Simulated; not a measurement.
# Sn: substituted relatives

What happens to the structure of Sn under Sn → Sr; Sn → Si? Each swap replaces an element on all its sites; cell and atoms are relaxed again.

Program: an electronic-structure code. Level of theory: DFT PBE, scalar-relativistic, plane waves, PAW. These are calculated values, not measurements.

3 further runs of the same task are left out: 3 set aside as unsound or not needed.

### Step 1. Starting point

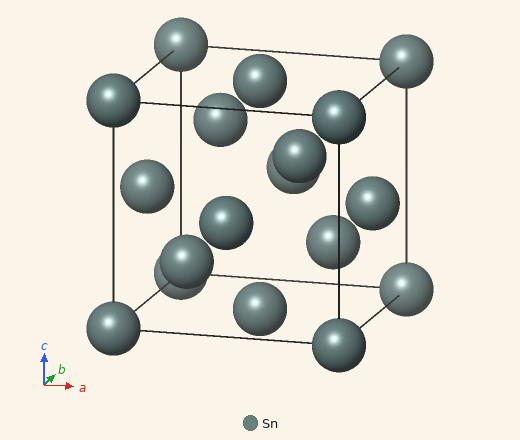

Start, viewed slightly off an axis; tin teal. Atoms on the faces are drawn again on the opposite ones. The cell drawn here is the conventional one.

Structure file:

```cif
data_structure
_symmetry_space_group_name_H-M 'P 1'
_symmetry_Int_Tables_number 1
_cell_length_a 4.7081
_cell_length_b 4.7081
_cell_length_c 4.7081
_cell_angle_alpha 60.000
_cell_angle_beta 60.000
_cell_angle_gamma 60.000
_cell_volume 73.79
loop_
_atom_site_label
_atom_site_type_symbol
_atom_site_fract_x
_atom_site_fract_y
_atom_site_fract_z
_atom_site_occupancy
Sn1 Sn 0.00000 0.00000 0.00000 1
Sn2 Sn 0.25000 0.25000 0.25000 1
```

It goes back to an entry of the Materials Project.

It is the result of an earlier relaxation at this level (volume 36.90 Å³/atom; gap on the mesh: none (metal)).

### Step 2. Swap Sn → Sr

Sr starts from the relaxed positions of Sn, with all lengths scaled by 1.265, a guess from tabulated radii.

### Step 3. Probe: one point at the start (Sr)

input.yaml reads:

```yaml
crystal:
  lattice:
    - [0.0, 4.2110526893, 4.2110526893]
    - [4.2110526893, 0.0, 4.2110526893]
    - [4.2110526893, 4.2110526893, 0.0]
  atoms:
    - { symbol: Sr, position: [0.0, 0.0, 0.0] }
    - { symbol: Sr, position: [0.25, 0.25, 0.25] }
basis:
  ecutwfc: 420
kpoints:
  mp_grid: { grid: [4, 4, 4] }
hamiltonian:
  xc: pbe
scf:
  occupations: { method: gaussian, width: 0.1 }
output:
  forces: true
  stress: true
  eigenvalues: true
```

On the command line:

```bash
> dft run input.yaml --threads 1 --pin off --max-ram 2560MiB --backend cpu --events-out ev --progress --plain --runs-dir out
```

Standard output, shortened:

```text
Warning: RAYON_NUM_THREADS=1 ignored (pool sized by the plan → 1); use --threads N
[...]
Pseudopotentials: kind: paw
Pseudopotential: Sr, paw, valence charge 10, recommended cutoff 420 eV (normal), Sr.paw
Functional definition: PBE
[...]
Crystal: 2 atoms, lattice volume = 149.349 Å³
Basis set: ecut = 420 eV, 2891 PW (Γ), exchange–correlation on 80×80×80 points (8 copies of the dense FFT grid, shifted against one another)
Bands: 14, of which v1, the nominal top of the filled ones, is band 10 counted from 1 (9 counted from 0)
Symmetry: 48 space group operations
Space group: Fd-3m (ITA 227), of the structure as read, at distance tolerance 5.3e-5 Å
k-points: 8 of 64
[...]
SCF iter   1: F=—  HF=-7086.244821 eV  |F-HF|=—  |Δ(HF+E_count)|=         —  Δρ=2.69e-3  dr2=3.89e-2  ethr=1.77e-3  ⟨swp⟩=7.9  Hψ=815  notcnv=0
[...]
SCF iter   6: F=-7086.240761 eV  HF=-7086.240761 eV  |F-HF|=6.99e-10  |Δ(HF+E_count)|=   3.74e-8  Δρ=1.09e-6  dr2=1.66e-9  ethr=5.00e-10  ⟨swp⟩=7.4  Hψ=640  notcnv=0
[...]
SCF converged after 6 iterations
Free energy (F): -7086.240761 eV
[...]
E sigma→0 (E₀):  -7086.230241 eV
Entropy (-TS):   -0.021040 eV (-10.520 meV/atom)
Fermi energy:    3.077504 eV
[...]
--- Forces (eV/Å), atoms counted from 1 ---
  atom   1  Sr     0.00000000    -0.00000000    -0.00000000
  atom   2  Sr     0.00000000     0.00000000    -0.00000000
[...]
--- Stress (GPa, compression-positive) ---
        1.451849       0.000000       0.000000
        0.000000       1.451849       0.000000
        0.000000       0.000000       1.451849
  P = ⅓ Tr σ = 1.4518 GPa (14.518 kbar)
--- Band table (eV; the first three rows and the last of 8) ---
  k-point 0: bands = ["-34.2479", "-34.1791", "-16.3204", "-16.3204", "-16.3204", "-16.0914", "-16.0914", "-16.0914", "0.0104", "3.8430", "3.8430", "3.9026", "3.9026", "3.9026"]
[...]
```

Wall time 0.89 s (1 thread of AMD EPYC 7R43 (Zen 3), shared host); peak memory 0.38 GiB.

Read-out: pressure 1.5 GPa, largest force 0.00 eV/Å, gap on this mesh none (metal). The gap decides the next run's mesh: 10×10×10 points.

### Step 4. Relaxing cell and atoms (Sr)

Edit input.yaml of step 3 so:

```diff
@@ -11,3 +11,3 @@
 kpoints:
-  mp_grid: { grid: [4, 4, 4] }
+  mp_grid: { grid: [10, 10, 10] }
 hamiltonian:
@@ -20 +20,6 @@
   eigenvalues: true
+relax:
+  adjacent_minimum: "off"
+  f_tol: 0.01
+  max_steps: 60
+  cell: { stress_tol: 0.1 }
```

On the command line:

```bash
> dft run input.yaml --threads 1 --pin off --max-ram 2560MiB --backend cpu --events-out ev --progress --plain --runs-dir out
```

Standard output:

```text
Warning: RAYON_NUM_THREADS=1 ignored (pool sized by the plan → 1); use --threads N
Engine: dft, x86_64-unknown-linux-gnu
Pseudopotentials: kind: paw
Pseudopotential: Sr, paw, valence charge 10, recommended cutoff 420 eV (normal), Sr.paw
Functional definition: PBE
  parameter kappa = 0.804
  parameter beta = 0.06672455060314922
  exchange = pbe_x(kappa = kappa, mu = beta*pi^2/3)
  correlation = pbe_c(beta = beta)
Crystal: 2 atoms, lattice volume = 149.349 Å³
Basis set: ecut = 420 eV, 2891 PW (Γ), exchange–correlation on 80×80×80 points (8 copies of the dense FFT grid, shifted against one another)
Bands: 14, of which v1, the nominal top of the filled ones, is band 10 counted from 1 (9 counted from 0)
Symmetry: 48 space group operations
Space group: Fd-3m (ITA 227), of the structure as read, at distance tolerance 5.3e-5 Å
k-points: 47 of 1000
Non-local potential: Sr, projectors of the file, l = 0: 3, l = 1: 2, l = 2: 2
PAW form: soft (Blöchl's): semilocal exchange-correlation on the pseudo side does not see the compensation charge
PAW one-centre angular grid: Sr, 110 points (default); XC on 64 Gauss nodes
Initial density: superposition of atomic densities (neutral atoms: chi_scale 0, normalization atom), corrected by the library's trained network
Initial wavefunctions: pseudopotential atomic-orbital guess
Functional: x = pbe(κ = 0.804, μ = 0.2195149727645171), c = pbe(β = 0.06672455060314922)
SCF iter   1: F=—  HF=-7086.239027 eV  |F-HF|=—  |Δ(HF+E_count)|=         —  Δρ=2.91e-3  dr2=4.71e-2  ethr=1.77e-3  ⟨swp⟩=8.7  Hψ=5032  notcnv=0
preconditioner: auto → Kerker (q_TF=auto, 1.951 Å⁻¹)  [metal: Δε(μ)=0.033 eV  Ē_g=1.792 eV  σ=0.100 eV  W_gap=0.18  n_scr=14 (ndim 8)  ℏωp=6.1 eV  f_vac=0.000  D(μ)=4.36/eV (n_scr^D=26)]
SCF iter   2: F=—  HF=-7086.237924 eV  |F-HF|=—  |Δ(HF+E_count)|=   1.10e-3  Δρ=2.14e-3  dr2=2.82e-2  ethr=2.35e-4  ⟨swp⟩=1.1  Hψ=1043  notcnv=0
SCF iter   3: F=—  HF=-7086.234337 eV  |F-HF|=—  |Δ(HF+E_count)|=   3.59e-3  Δρ=8.02e-4  dr2=4.70e-3  ethr=1.41e-4  ⟨swp⟩=1.7  Hψ=708  notcnv=0
SCF iter   4: F=—  HF=-7086.233417 eV  |F-HF|=—  |Δ(HF+E_count)|=   9.20e-4  Δρ=1.84e-4  dr2=7.16e-5  ethr=2.35e-5  ⟨swp⟩=2.0  Hψ=760  notcnv=0
SCF iter   5: F=—  HF=-7086.233521 eV  |F-HF|=—  |Δ(HF+E_count)|=   1.03e-4  Δρ=8.47e-5  dr2=1.00e-5  ethr=3.58e-7  ⟨swp⟩=2.9  Hψ=1094  notcnv=0  defer=2
SCF iter   6: F=—  HF=-7086.233531 eV  |F-HF|=—  |Δ(HF+E_count)|=   9.81e-6  Δρ=9.42e-6  dr2=1.13e-7  ethr=5.01e-8  ⟨swp⟩=2.3  Hψ=874  notcnv=0  defer=2
SCF iter   7: F=-7086.233531 eV  HF=-7086.233531 eV  |F-HF|=2.40e-8  |Δ(HF+E_count)|=   1.85e-7  Δρ=3.04e-6  dr2=1.70e-8  ethr=5.00e-10  ⟨swp⟩=8.6  Hψ=4012  notcnv=0
SCF 1 converged in 7 iterations: F = -7086.233531 eV  dr2 = 1.70e-8
relax step   1: F+E_penalty+E_count = -7086.23353092 eV  Δ(F+E_penalty+E_count) = +0.000e0 eV  max|allowed force component| = 3.469e-18 eV/Å  Δτ_max = 0.0000 Å  P = +1.462 GPa  Ω = 149.349 Å³  (7 SCF iters, dr2 threshold 1.00e-7 eV, accepted)
Crystal: 2 atoms, lattice volume = 159.654 Å³
Basis set: ecut = 420 eV, 3119 PW (Γ), exchange–correlation on 80×80×80 points (8 copies of the dense FFT grid, shifted against one another)
Initial density: handed on by an earlier stage of this run
Initial wavefunctions: those handed on with the density
iter 1 solved again at ethr=8.57e-6 eV; its pass at ethr=3.10e-3 eV (dr2=1.71e-3 eV) is discarded
SCF iter   1: F=—  HF=-7086.320023 eV  |F-HF|=—  |Δ(HF+E_count)|=         —  Δρ=8.97e-4  dr2=1.89e-3  ethr=8.57e-6  ⟨swp⟩=2.3  Hψ=5755  notcnv=0
preconditioner: auto → Kerker (q_TF=auto, 1.930 Å⁻¹)  [metal: Δε(μ)=0.009 eV  Ē_g=1.737 eV  σ=0.100 eV  W_gap=0.05  n_scr=14 (ndim 8)  ℏωp=5.9 eV  f_vac=0.000  D(μ)=4.55/eV (n_scr^D=26)]
SCF iter   2: F=—  HF=-7086.320231 eV  |F-HF|=—  |Δ(HF+E_count)|=   2.08e-4  Δρ=5.79e-4  dr2=1.12e-3  ethr=8.57e-6  ⟨swp⟩=1.0  Hψ=658  notcnv=0
SCF iter   3: F=—  HF=-7086.320356 eV  |F-HF|=—  |Δ(HF+E_count)|=   1.25e-4  Δρ=1.50e-4  dr2=1.48e-4  ethr=5.59e-6  ⟨swp⟩=1.4  Hψ=688  notcnv=0
SCF iter   4: F=—  HF=-7086.320324 eV  |F-HF|=—  |Δ(HF+E_count)|=   3.17e-5  Δρ=4.43e-5  dr2=5.19e-6  ethr=7.42e-7  ⟨swp⟩=2.0  Hψ=756  notcnv=0
SCF iter   5: F=—  HF=-7086.320328 eV  |F-HF|=—  |Δ(HF+E_count)|=   3.82e-6  Δρ=1.27e-5  dr2=3.67e-7  ethr=2.59e-8  ⟨swp⟩=2.8  Hψ=1050  notcnv=0
SCF iter   6: F=-7086.320328 eV  HF=-7086.320328 eV  |F-HF|=2.83e-8  |Δ(HF+E_count)|=   4.27e-7  Δρ=2.79e-6  dr2=2.24e-8  ethr=1.00e-9  ⟨swp⟩=7.2  Hψ=3541  notcnv=0
SCF 2 converged in 6 iterations: F = -7086.320328 eV  dr2 = 2.24e-8
relax step   2: F+E_penalty+E_count = -7086.32032807 eV  Δ(F+E_penalty+E_count) = -8.680e-2 eV  max|allowed force component| = 1.850e-17 eV/Å  Δτ_max = 0.0000 Å  P = +1.230 GPa  Ω = 159.654 Å³  energy of the carried Pulay correction = -8.123e-5 eV  (6 SCF iters, dr2 threshold 2.00e-7 eV, accepted)
Crystal: 2 atoms, lattice volume = 183.596 Å³
Basis set: ecut = 420 eV, 3647 PW (Γ), exchange–correlation on 80×80×80 points (8 copies of the dense FFT grid, shifted against one another)
iter 1 solved again at ethr=2.96e-5 eV; its pass at ethr=3.10e-3 eV (dr2=5.93e-3 eV) is discarded
SCF iter   1: F=—  HF=-7086.459307 eV  |F-HF|=—  |Δ(HF+E_count)|=         —  Δρ=1.34e-3  dr2=6.23e-3  ethr=2.96e-5  ⟨swp⟩=3.0  Hψ=6052  notcnv=0
preconditioner: auto → Kerker (q_TF=auto, 1.885 Å⁻¹)  [metal: Δε(μ)=0.007 eV  Ē_g=1.738 eV  σ=0.100 eV  W_gap=0.04  n_scr=14 (ndim 8)  ℏωp=5.5 eV  f_vac=0.000  D(μ)=4.48/eV (n_scr^D=26)]
SCF iter   2: F=—  HF=-7086.459873 eV  |F-HF|=—  |Δ(HF+E_count)|=   5.66e-4  Δρ=9.00e-4  dr2=3.88e-3  ethr=2.96e-5  ⟨swp⟩=1.0  Hψ=658  notcnv=0
SCF iter   3: F=—  HF=-7086.460279 eV  |F-HF|=—  |Δ(HF+E_count)|=   4.06e-4  Δρ=2.61e-4  dr2=6.88e-4  ethr=1.94e-5  ⟨swp⟩=1.0  Hψ=658  notcnv=0
SCF iter   4: F=—  HF=-7086.460236 eV  |F-HF|=—  |Δ(HF+E_count)|=   4.28e-5  Δρ=8.60e-5  dr2=2.78e-5  ethr=3.44e-6  ⟨swp⟩=2.0  Hψ=752  notcnv=0
SCF iter   5: F=—  HF=-7086.460261 eV  |F-HF|=—  |Δ(HF+E_count)|=   2.46e-5  Δρ=1.94e-5  dr2=1.12e-6  ethr=1.39e-7  ⟨swp⟩=2.6  Hψ=968  notcnv=0
SCF iter   6: F=-7086.460263 eV  HF=-7086.460262 eV  |F-HF|=1.96e-7  |Δ(HF+E_count)|=   1.72e-6  Δρ=5.80e-6  dr2=1.19e-7  ethr=1.00e-9  ⟨swp⟩=8.6  Hψ=3740  notcnv=0
SCF 3 converged in 6 iterations: F = -7086.460263 eV  dr2 = 1.19e-7
relax step   3: F+E_penalty+E_count = -7086.46026259 eV  Δ(F+E_penalty+E_count) = -1.399e-1 eV  max|allowed force component| = 1.388e-17 eV/Å  Δτ_max = 0.0000 Å  P = +0.668 GPa  Ω = 183.596 Å³  energy of the carried Pulay correction = -2.506e-4 eV  (6 SCF iters, dr2 threshold 2.00e-7 eV, accepted)
Crystal: 2 atoms, lattice volume = 209.819 Å³
Basis set: ecut = 420 eV, 4111 PW (Γ), exchange–correlation on 80×80×80 points (8 copies of the dense FFT grid, shifted against one another)
iter 1 solved again at ethr=1.64e-5 eV; its pass at ethr=3.10e-3 eV (dr2=3.28e-3 eV) is discarded
SCF iter   1: F=—  HF=-7086.527788 eV  |F-HF|=—  |Δ(HF+E_count)|=         —  Δρ=8.16e-4  dr2=3.33e-3  ethr=1.64e-5  ⟨swp⟩=3.2  Hψ=6049  notcnv=0
preconditioner: auto → Kerker (q_TF=auto, 1.844 Å⁻¹)  [metal: Δε(μ)=0.003 eV  Ē_g=1.727 eV  σ=0.100 eV  W_gap=0.01  n_scr=14 (ndim 8)  ℏωp=5.1 eV  f_vac=0.000  D(μ)=4.02/eV (n_scr^D=14)]
SCF iter   2: F=—  HF=-7086.528165 eV  |F-HF|=—  |Δ(HF+E_count)|=   3.77e-4  Δρ=5.75e-4  dr2=2.19e-3  ethr=1.64e-5  ⟨swp⟩=1.0  Hψ=658  notcnv=0
SCF iter   3: F=—  HF=-7086.528589 eV  |F-HF|=—  |Δ(HF+E_count)|=   4.24e-4  Δρ=2.09e-4  dr2=5.48e-4  ethr=1.10e-5  ⟨swp⟩=1.0  Hψ=658  notcnv=0
SCF iter   4: F=—  HF=-7086.528670 eV  |F-HF|=—  |Δ(HF+E_count)|=   8.08e-5  Δρ=5.47e-5  dr2=1.46e-5  ethr=2.74e-6  ⟨swp⟩=2.0  Hψ=754  notcnv=0
SCF iter   5: F=—  HF=-7086.528679 eV  |F-HF|=—  |Δ(HF+E_count)|=   9.69e-6  Δρ=1.46e-5  dr2=7.51e-7  ethr=7.30e-8  ⟨swp⟩=3.0  Hψ=1085  notcnv=0
SCF iter   6: F=-7086.528681 eV  HF=-7086.528681 eV  |F-HF|=1.93e-7  |Δ(HF+E_count)|=   1.64e-6  Δρ=4.57e-6  dr2=7.71e-8  ethr=1.00e-9  ⟨swp⟩=8.6  Hψ=3785  notcnv=0
SCF 4 converged in 6 iterations: F = -7086.528681 eV  dr2 = 7.71e-8
relax step   4: F+E_penalty+E_count = -7086.52868128 eV  Δ(F+E_penalty+E_count) = -6.842e-2 eV  max|allowed force component| = 1.850e-17 eV/Å  Δτ_max = 0.0000 Å  P = +0.194 GPa  Ω = 209.819 Å³  energy of the carried Pulay correction = -4.107e-4 eV  (6 SCF iters, dr2 threshold 2.00e-7 eV, accepted)
Crystal: 2 atoms, lattice volume = 222.827 Å³
Basis set: ecut = 420 eV, 4285 PW (Γ), exchange–correlation on 80×80×80 points (8 copies of the dense FFT grid, shifted against one another)
iter 1 solved again at ethr=1.53e-6 eV; its pass at ethr=3.10e-3 eV (dr2=3.07e-4 eV) is discarded
SCF iter   1: F=—  HF=-7086.536495 eV  |F-HF|=—  |Δ(HF+E_count)|=         —  Δρ=2.45e-4  dr2=3.19e-4  ethr=1.53e-6  ⟨swp⟩=3.3  Hψ=5916  notcnv=0
preconditioner: auto → LDOS  [metal: Δε(μ)=0.009 eV  Ē_g=1.735 eV  σ=0.100 eV  W_gap=0.05  n_scr=14 (ndim 8)  ℏωp=5.0 eV  f_vac=0.017  D(μ)=3.88/eV (n_scr^D=14)  β→1.0]
SCF iter   2: F=—  HF=-7086.536679 eV  |F-HF|=—  |Δ(HF+E_count)|=   1.84e-4  Δρ=9.53e-5  dr2=1.01e-4  ethr=1.53e-6  ⟨swp⟩=2.0  Hψ=745  notcnv=0
SCF iter   3: F=—  HF=-7086.536717 eV  |F-HF|=—  |Δ(HF+E_count)|=   3.78e-5  Δρ=2.43e-5  dr2=3.54e-6  ethr=5.04e-7  ⟨swp⟩=2.0  Hψ=755  notcnv=0
SCF iter   4: F=—  HF=-7086.536700 eV  |F-HF|=—  |Δ(HF+E_count)|=   1.67e-5  Δρ=1.02e-5  dr2=2.99e-7  ethr=1.77e-8  ⟨swp⟩=3.0  Hψ=1192  notcnv=0
SCF iter   5: F=-7086.536700 eV  HF=-7086.536700 eV  |F-HF|=2.98e-8  |Δ(HF+E_count)|=   1.30e-7  Δρ=2.87e-6  dr2=2.37e-8  ethr=4.70e-10  ⟨swp⟩=7.3  Hψ=3678  notcnv=0
SCF 5 converged in 5 iterations: F = -7086.536700 eV  dr2 = 2.37e-8
relax step   5: F+E_penalty+E_count = -7086.53670048 eV  Δ(F+E_penalty+E_count) = -8.019e-3 eV  max|allowed force component| = 4.163e-17 eV/Å  Δτ_max = 0.0000 Å  P = +0.011 GPa  Ω = 222.827 Å³  energy of the carried Pulay correction = -4.819e-4 eV  (5 SCF iters, dr2 threshold 9.41e-8 eV, accepted)
Basis set: ecut = 420 eV, 4285 PW (Γ), exchange–correlation on 96×96×96 points (8 copies of the dense FFT grid, shifted against one another)
Initial wavefunctions: pseudopotential atomic-orbital guess (no wavefunctions were taken with the density)
iter 1 solved again at ethr=1.25e-6 eV; its pass at ethr=3.10e-3 eV (dr2=2.50e-4 eV) is discarded
SCF iter   1: F=—  HF=-7086.538021 eV  |F-HF|=—  |Δ(HF+E_count)|=         —  Δρ=7.04e-5  dr2=1.39e-6  ethr=1.25e-6  ⟨swp⟩=4.0  Hψ=7161  notcnv=0
preconditioner: auto → LDOS  [metal: Δε(μ)=0.008 eV  Ē_g=1.736 eV  σ=0.100 eV  W_gap=0.04  n_scr=14 (ndim 8)  ℏωp=5.0 eV  f_vac=0.028  D(μ)=3.88/eV (n_scr^D=14)  β→1.0]
SCF iter   2: F=—  HF=-7086.537949 eV  |F-HF|=—  |Δ(HF+E_count)|=   7.19e-5  Δρ=6.81e-6  dr2=6.46e-8  ethr=6.94e-9  ⟨swp⟩=2.2  Hψ=1164  notcnv=0
SCF iter   3: F=—  HF=-7086.537949 eV  |F-HF|=—  |Δ(HF+E_count)|=   3.39e-8  Δρ=2.10e-6  dr2=8.90e-9  ethr=3.23e-10  ⟨swp⟩=2.1  Hψ=1134  notcnv=0
SCF iter   4: F=—  HF=-7086.537949 eV  |F-HF|=—  |Δ(HF+E_count)|=  8.21e-10  Δρ=5.80e-7  dr2=1.10e-9  ethr=4.45e-11  ⟨swp⟩=2.7  Hψ=1205  notcnv=0
SCF iter   5: F=—  HF=-7086.537949 eV  |F-HF|=—  |Δ(HF+E_count)|=  8.36e-10  Δρ=1.78e-7  dr2=1.41e-10  ethr=5.52e-12  ⟨swp⟩=2.0  Hψ=759  notcnv=0
SCF iter   6: F=-7086.537949 eV  HF=-7086.537949 eV  |F-HF|=6.37e-12  |Δ(HF+E_count)|=  1.55e-10  Δρ=2.70e-8  dr2=5.17e-12  ethr=1.00e-12  ⟨swp⟩=5.7  Hψ=2429  notcnv=0
SCF 6 converged in 6 iterations: F = -7086.537949 eV  dr2 = 5.17e-12
relax step   6: F+E_penalty+E_count = -7086.53794911 eV  Δ(F+E_penalty+E_count) = -1.249e-3 eV  max|allowed force component| = 3.701e-17 eV/Å  Δτ_max = 0.0000 Å  P = +0.018 GPa  Ω = 222.827 Å³  stress off target by 1.78e-2 GPa  SCF on the basis re-selected at this cell (its energy is not comparable with the rows above)  (6 SCF iters)
basis re-selected at this cell: Δ(F+E_penalty+E_count) = -1.249e-3 eV, ΔP = +0.007 GPa vs the last step (what re-selecting the basis moved, of the pressure what is left beyond the Pulay correction that the steps carried, after the strain that the cell walked since its last selection, with what the two solves' SCF thresholds leave and, on support functions, any second-order correction that the steps lacked; it is no measure of the basis error at this ecutwfc). The dense FFT grid was sized anew with the basis: this SCF ran on 48×48×48 points, the steps before it on 40×40×40, so part of this shift can come from that change (see relax.cell in the input reference). This SCF's stress stands 1.78e-2 GPa from its target on what of the cell is left free (relax.cell.stress_tol is 1.00e-1 GPa) and its largest allowed force component is 3.70e-17 eV/Å (relax.f_tol is 1.00e-2 eV/Å): within both
SCF converged after 6 iterations
Free energy (F): -7086.537949 eV
Harris-Foulkes:  -7086.537949 eV  (|F-HF|=6.37e-12)
Internal energy: -7086.518565 eV  (E = F + TS)
E sigma→0 (E₀):  -7086.528257 eV
Entropy (-TS):   -0.019384 eV (-9.692 meV/atom)
Fermi energy:    1.435507 eV
--- Per-component energies (eV) ---
  E_band       = -361.764837
  E_kinetic    = 477.367795
  E_local      = -2022.526610  (includes V_loc(G=0)·N_el)
  E_nonlocal   = 407.590265
  E_hartree    = 585.719044
  E_xc         = -339.032702
  E_vxc        = -313.909143  (∫ρ·V_xc dr)
  E_paw        = -5389.627622  (= ΣΔE_a)
  E_vpaw       = -81.725213  (= ΣTr[D̂ρ^β])
  E_aug_tail   = -0.000002  (compensation charges beyond the density's cutoff)
  E_ewald      = -806.008734
  E_smearing   = -0.019384  (= −TS)
  E_closure    = -0.000000  (closes the sum)
  Σ components = -7086.537949   (vs F -7086.537949, Δ=0.00e0)
--- Forces (eV/Å), atoms counted from 1 ---
  atom   1  Sr     0.00000000     0.00000000     0.00000000
  atom   2  Sr    -0.00000000    -0.00000000     0.00000000
  max |Σ_I F_I| component: 9.25e-18 eV/Å
--- Stress (GPa, compression-positive) ---
        0.017835       0.000000       0.000000
        0.000000       0.017835       0.000000
        0.000000       0.000000       0.017835
  P = ⅓ Tr σ = 0.0178 GPa (0.178 kbar)
--- Band table (eV; the first three rows and the last of 47) ---
  k-point 0: bands = ["-36.2284", "-36.2161", "-18.2048", "-18.2048", "-18.2048", "-18.1383", "-18.1383", "-18.1383", "-1.2422", "2.0543", "2.0543", "2.0543", "2.2913", "2.2913"]
  k-point 1: bands = ["-36.2282", "-36.2163", "-18.2055", "-18.2055", "-18.2045", "-18.1387", "-18.1377", "-18.1377", "-1.1908", "1.9698", "2.0529", "2.0529", "2.3048", "2.3048"]
  k-point 2: bands = ["-36.2276", "-36.2169", "-18.2070", "-18.2070", "-18.2034", "-18.1400", "-18.1361", "-18.1361", "-1.0405", "1.7084", "2.0563", "2.0563", "2.3229", "2.3229"]
  k-point 46: bands = ["-36.2222", "-36.2222", "-18.2168", "-18.2168", "-18.1719", "-18.1719", "-18.1265", "-18.1265", "0.3807", "0.3807", "1.4563", "1.4563", "2.2757", "2.2757"]
--- Relaxed structure (5 steps of the walk, 5 accepted, 1 SCFs on fresh bases) ---
  F+E_penalty+E_count = -7086.53794911 eV   max|allowed force component| = 3.701e-17 eV/Å   (the final SCF, on the basis selected at the relaxed cell)
  cell:  # Å, volume = 222.8272 Å³
    - [-6.7832140187922535e-34, 4.811857418885815, 4.811857418885815]
    - [4.811857418885815, -1.200597035251023e-33, 4.811857418885815]
    - [4.811857418885815, 4.811857418885815, -3.8215290246716945e-35]
  atoms:
    - { symbol: Sr, position: [-6.622064056325616e-35, 5.859812078619071e-35, -4.764074860665879e-37] }
    - { symbol: Sr, position: [0.25, 0.25, 0.25] }
```

Wall time 23 s (1 thread of AMD EPYC 7R43 (Zen 3), shared host); peak memory 0.56 GiB.

Relaxation path:

```
step  E - E(step 1) (eV/cell)  largest force component (eV/Å)  pressure (GPa)  volume (Å³)
   1                   0.0000                          0.0000            1.46       149.35
   2                  -0.0868                          0.0000            1.23       159.65
   3                  -0.2267                          0.0000            0.67       183.60
   4                  -0.2951                          0.0000            0.19       209.82
   5                  -0.3032                          0.0000            0.01       222.83
   6                  -0.3044                          0.0000            0.02       222.83
```

Step 1 is the start. Step 6 repeats the geometry before it on a plane-wave basis chosen anew for that cell, so its energy need not be comparable with the rows above.

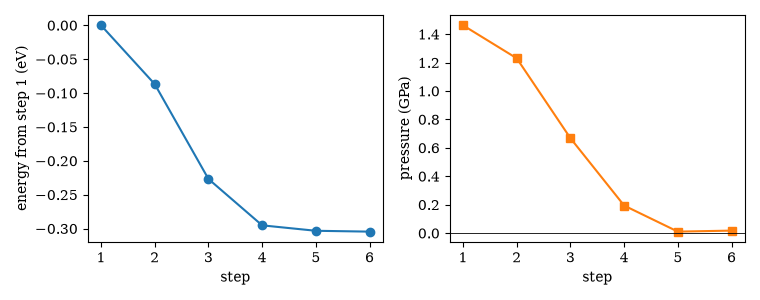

Energy and pressure along the relaxation.

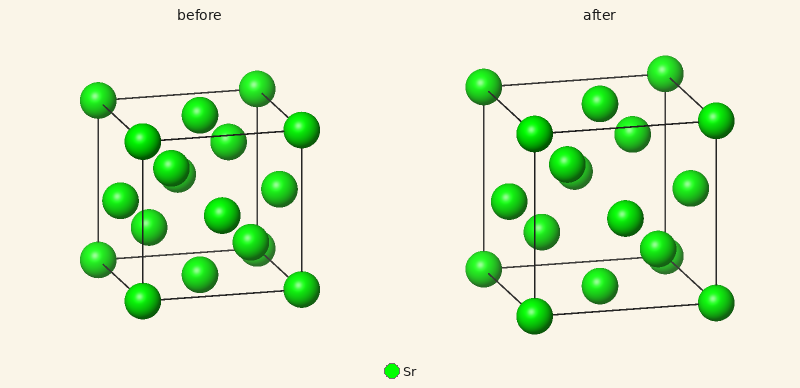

Before and after, at one scale.

Lengths and angles in the start's conventional setting:

|  | before | after | change |
| --- | --- | --- | --- |
| a (Å) | 8.422 | 9.624 | +14.3 % |
| b (Å) | 8.422 | 9.624 | +14.3 % |
| c (Å) | 8.422 | 9.624 | +14.3 % |
| volume (Å³/atom) | 74.67 | 111.41 | +49.2 % |
| shortest distance (Å) | 3.647 | 4.167 | +14.3 % |
| space group (0.01 Å) | Fd-3m | Fd-3m | same |

Forces and stress were held to the start's 48 operations: a distortion of lower symmetry was not tested.

(Part 1 of 2 ends here.)
